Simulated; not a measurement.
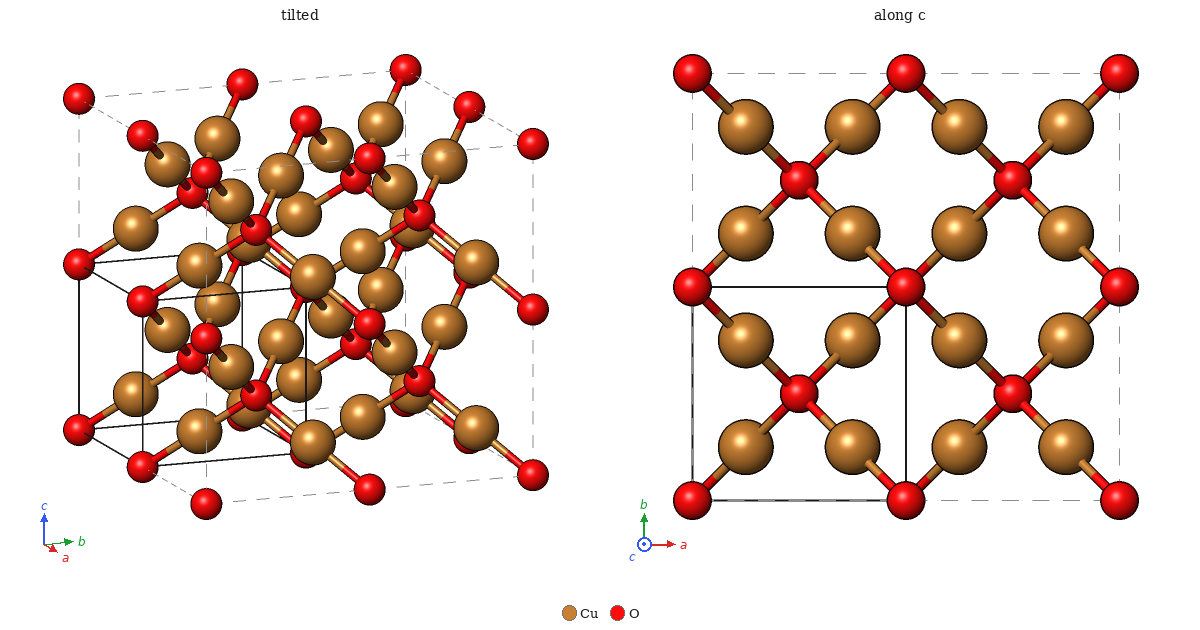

The image is a ball-and-stick drawing of a crystal, viewed slightly off an axis and along the c axis. Shown are 2×2×2 repeats of the conventional unit cell, one of them outlined in solid lines.

Cu₂O, space group P4_2/nnm (No. 134), a = 4.30 Å, b = 4.30 Å, c = 4.17 Å, α = 90.00°, β = 90.00°, γ = 90.00°.

Calculation details: DFT PBE, scalar-relativistic, plane waves, PAW; wavefunction cutoff 420 eV, the zone sampled with 8×8×8 points, Gaussian smearing of 0.02 eV, no spin polarisation.

Metal or not?

Answer. A semiconductor at this level, with a gap of 0.49 eV.

Give the pressure and its sign.

Answer. The computed pressure is 3.6 GPa (compressed: it would expand).

The initial geometry was a structure as deposited in the Crystallography Open Database. Earlier steps of the study may have refined or changed the cell and positions. It was run through an electronic-structure code as a DFT input.

Run time: a run of the calculation behind this (6 atoms in its input, 2 SCF iterations) took 21 s (wall time) on one thread of Intel Xeon Platinum 8259CL (Skylake/Cascade Lake), with a peak memory of 0.51 GiB. The host was shared, and the program was a development build.
